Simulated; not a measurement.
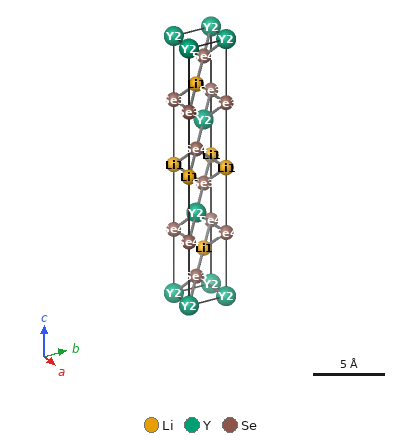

Figure 1. The structure (ball-and-stick view of the cell 3 times as large as that of the calculation, set on its symmetry axes, seen slightly off an axis; atoms are numbered from 1 in the order of the input). Near neighbours in the crystal (not all of them lie inside the picture): Li has 6 Se at 2.69 Å; Y has 6 Se at 2.74 Å; Se has 3 Li at 2.69 Å and 3 Y at 2.74 Å.

# What a change does: single-point calculation on LiYSe$_{2}$

System: LiYSe$_{2}$ (4 atoms in the cell).
Method of the first run: DFT LDA, scalar-relativistic, plane waves, PAW, no spin polarisation.

The structure derives from a Materials Project entry. Text and figures count atoms from 1; the logs count them from 0 in places.

## Input file, the first run
```yaml
crystal:
  lattice:
    - [1.9155850099, 1.1059635211, 6.2887588623]
    - [-1.9155850099, 1.1059635211, 6.2887588623]
    - [0.0, -2.2119270422, 6.2887588623]
  atoms:
    - { symbol: Li, position: [0.5, 0.5, 0.5] }
    - { symbol: "Y", position: [0.0, 0.0, 0.0] }
    - { symbol: Se, position: [0.7525686581, 0.7525686581, 0.7525686581] }
    - { symbol: Se, position: [0.2474313419, 0.2474313419, 0.2474313419] }
basis:
  ecutwfc: 520.0
kpoints:
  mp_grid: { grid: [9, 9, 9] }
hamiltonian:
  xc: lda
scf:
  occupations: { method: gaussian, width: 0.05 }
output:
  forces: true
  stress: true
  eigenvalues: true
```

Launched with:
```bash
dft run input.yaml --threads 1 --pin off --max-ram 2048MiB --backend cpu --events-out ev --progress --plain --runs-dir out
```

Hardware: 1 thread of Arm Neoverse V1, 24 GiB of memory available, shared host.

## Output, shortened to warnings, some set-up lines, iterations and results (the first run)
```
Basis set: ecut = 520 eV, 2135 PW (Γ), FFT grids on a1−a3, a2−a3, a3
Symmetry: 12 space group operations
k-points: 85 of 729
Initial density: superposition of atomic densities (neutral atoms: chi_scale 0, normalization atom), corrected by the library's trained network
[...]
SCF iter   1: F=—  HF=-14720.614034 eV  |F-HF|=—  |Δ(HF+E_count)|=         —  Δρ=5.31e-3  dr2=7.87e-3  ethr=1.77e-3  ⟨swp⟩=6.0  Hψ=10030  notcnv=0
SCF iter   2: F=—  HF=-14720.609023 eV  |F-HF|=—  |Δ(HF+E_count)|=   5.01e-3  Δρ=2.85e-3  dr2=2.40e-3  ethr=1.71e-5  ⟨swp⟩=2.1  Hψ=4083  notcnv=0  defer=21
SCF iter   3: F=—  HF=-14720.608046 eV  |F-HF|=—  |Δ(HF+E_count)|=   9.77e-4  Δρ=4.82e-4  dr2=1.41e-4  ethr=5.21e-6  ⟨swp⟩=2.2  Hψ=3125  notcnv=0
SCF iter   4: F=—  HF=-14720.608023 eV  |F-HF|=—  |Δ(HF+E_count)|=   2.37e-5  Δρ=1.74e-4  dr2=1.87e-5  ethr=3.08e-7  ⟨swp⟩=2.0  Hψ=4246  notcnv=0
SCF iter   5: F=—  HF=-14720.608020 eV  |F-HF|=—  |Δ(HF+E_count)|=   2.84e-6  Δρ=2.59e-5  dr2=4.40e-7  ethr=4.06e-8  ⟨swp⟩=2.1  Hψ=4225  notcnv=0
SCF iter   6: F=-14720.608020 eV  HF=-14720.608020 eV  |F-HF|=1.81e-8  |Δ(HF+E_count)|=   6.34e-8  Δρ=7.29e-6  dr2=5.68e-8  ethr=2.17e-10  ⟨swp⟩=5.0  Hψ=8611  notcnv=0
SCF 1 converged in 6 iterations: F = -14720.608020 eV  dr2 = 5.68e-8
SCF converged after 6 iterations
Free energy (F): -14720.608020 eV
Harris-Foulkes:  -14720.608020 eV  (|F-HF|=1.81e-8)
Internal energy: -14720.608020 eV  (E = F + TS)
E sigma→0 (E₀):  -14720.608020 eV
Fermi energy:    9.399603 eV
--- Per-component energies (eV) ---
  E_band       = -900.135303
  E_kinetic    = 575.604395
  E_local      = -5518.062887  (includes V_loc(G=0)·N_el)
  E_nonlocal   = -1159.725448
  E_hartree    = 2628.559804
  E_xc         = -395.434721
  E_vxc        = -417.047540  (∫ρ·V_xc dr)
  E_paw        = -6395.266656  (= ΣΔE_a)
  E_vpaw       = 361.973213  (= ΣTr[D̂ρ^β])
  E_aug_tail   = -0.000546  (compensation charges beyond the density's cutoff)
  E_ewald      = -4461.046270
  E_core_change = 4.764310  (= ΣΔE_core)
  E_smearing   = -0.000000  (= −TS)
  E_closure    = 0.000000  (closes the sum)
  Σ components = -14720.608020   (vs F -14720.608020, Δ=0.00e0)
--- Forces (eV/Å), atoms counted from 1 ---
  atom   1  Li     0.00000000     0.00000000    -0.00000000
  atom   2  Y     -0.00000000    -0.00000000    -0.00000000
  atom   3  Se     0.00000000    -0.00000000     0.42748498
  atom   4  Se    -0.00000000     0.00000000    -0.42748498
  max |Σ_I F_I| component: 5.55e-17 eV/Å
--- Stress (GPa, compression-positive) ---
        6.610108       0.000000      -0.000000
        0.000000       6.610108       0.000000
       -0.000000       0.000000       3.766791
  P = ⅓ Tr σ = 5.6623 GPa (56.623 kbar)
```

For the second run the input was changed thus:
```diff
-  ecutwfc: 520.0
+  ecutwfc: "25.7 Ry"
```

Predict how the results change.

The free energy of the second run is 1.2 meV per atom higher, which measures how much it depends on this numerical setting. More plane waves can only lower the energy of a fixed Hamiltonian, so the higher cutoff gives the lower value. The number of SCF iterations is the same. The plane waves at Γ go from 2135 to 1201. On the same kind of shared host the second run took about 0.53 times as long.

## Output, shortened to warnings, some set-up lines, iterations and results (the second run)
```
Warning: basis.ecutwfc = 349.6663132609458 eV is below the records' recommended 420 eV, and the density's cutoff is lower with it unless basis.ecutrho_ratio is high enough to keep the records' density cutoff: compare with a run at a higher cutoff
Basis set: ecut = 349.6663132609458 eV, 1201 PW (Γ), FFT grids on a1−a3, a2−a3, a3
Symmetry: 12 space group operations
k-points: 85 of 729
Initial density: superposition of atomic densities (neutral atoms: chi_scale 0, normalization atom), corrected by the library's trained network
[...]
SCF iter   1: F=—  HF=-14720.609292 eV  |F-HF|=—  |Δ(HF+E_count)|=         —  Δρ=5.23e-3  dr2=7.73e-3  ethr=1.77e-3  ⟨swp⟩=6.0  Hψ=10013  notcnv=0
SCF iter   2: F=—  HF=-14720.604138 eV  |F-HF|=—  |Δ(HF+E_count)|=   5.15e-3  Δρ=2.80e-3  dr2=2.33e-3  ethr=1.68e-5  ⟨swp⟩=2.0  Hψ=3567  notcnv=0  defer=11
SCF iter   3: F=—  HF=-14720.603175 eV  |F-HF|=—  |Δ(HF+E_count)|=   9.63e-4  Δρ=4.46e-4  dr2=1.20e-4  ethr=5.06e-6  ⟨swp⟩=2.0  Hψ=2554  notcnv=0
SCF iter   4: F=—  HF=-14720.603171 eV  |F-HF|=—  |Δ(HF+E_count)|=   3.55e-6  Δρ=1.11e-4  dr2=9.85e-6  ethr=2.62e-7  ⟨swp⟩=2.8  Hψ=4226  notcnv=0
SCF iter   5: F=—  HF=-14720.603168 eV  |F-HF|=—  |Δ(HF+E_count)|=   3.49e-6  Δρ=2.46e-5  dr2=3.10e-7  ethr=2.14e-8  ⟨swp⟩=2.0  Hψ=4250  notcnv=0
SCF iter   6: F=-14720.603168 eV  HF=-14720.603168 eV  |F-HF|=3.44e-9  |Δ(HF+E_count)|=   1.54e-8  Δρ=5.48e-6  dr2=2.32e-8  ethr=2.17e-10  ⟨swp⟩=4.7  Hψ=9161  notcnv=0
SCF 1 converged in 6 iterations: F = -14720.603168 eV  dr2 = 2.32e-8
SCF converged after 6 iterations
Free energy (F): -14720.603168 eV
Harris-Foulkes:  -14720.603168 eV  (|F-HF|=3.44e-9)
Internal energy: -14720.603168 eV  (E = F + TS)
E sigma→0 (E₀):  -14720.603168 eV
Fermi energy:    9.399942 eV
--- Per-component energies (eV) ---
  E_band       = -900.014046
  E_kinetic    = 575.646694
  E_local      = -5517.978029  (includes V_loc(G=0)·N_el)
  E_nonlocal   = -1159.946585
  E_hartree    = 2628.467827
  E_xc         = -395.446429
  E_vxc        = -417.061398  (∫ρ·V_xc dr)
  E_paw        = -6395.066146  (= ΣΔE_a)
  E_vpaw       = 362.387831  (= ΣTr[D̂ρ^β])
  E_aug_tail   = 0.001461  (compensation charges beyond the density's cutoff)
  E_ewald      = -4461.046270
  E_core_change = 4.764310  (= ΣΔE_core)
  E_smearing   = -0.000000  (= −TS)
  E_closure    = -0.000000  (closes the sum)
  Σ components = -14720.603168   (vs F -14720.603168, Δ=0.00e0)
--- Forces (eV/Å), atoms counted from 1 ---
  atom   1  Li     0.00000000    -0.00000000    -0.00000000
  atom   2  Y     -0.00000000    -0.00000000     0.00000000
  atom   3  Se     0.00000000    -0.00000000     0.42810240
  atom   4  Se    -0.00000000     0.00000000    -0.42810240
  max |Σ_I F_I| component: 1.11e-16 eV/Å
--- Stress (GPa, compression-positive) ---
        6.613292       0.000000      -0.000000
        0.000000       6.613292       0.000000
       -0.000000       0.000000       3.769844
  P = ⅓ Tr σ = 5.6655 GPa (56.655 kbar)
```

## The two runs side by side

```csv
quantity,the first run,the second run
outcome,converged,converged
free energy per atom (eV),−3680.1520,−3680.1508
gap on the mesh (eV),1.11,1.12
pressure (GPa),5.66,5.67
largest force (eV/Å),0.427,0.428
SCF iterations,6,6
irreducible k-points,85,85
plane waves at Γ,2135,1201
wall time (shared host),13 s,7.1 s
```

For the first run: The cell is under a pressure of 5.7 GPa at this level, so it is not at its equilibrium volume. For the second run: These settings are looser than, or depart from, a standard set-up, so the numbers are not reference values for this system. Warnings: the cutoff is below the recommended one.
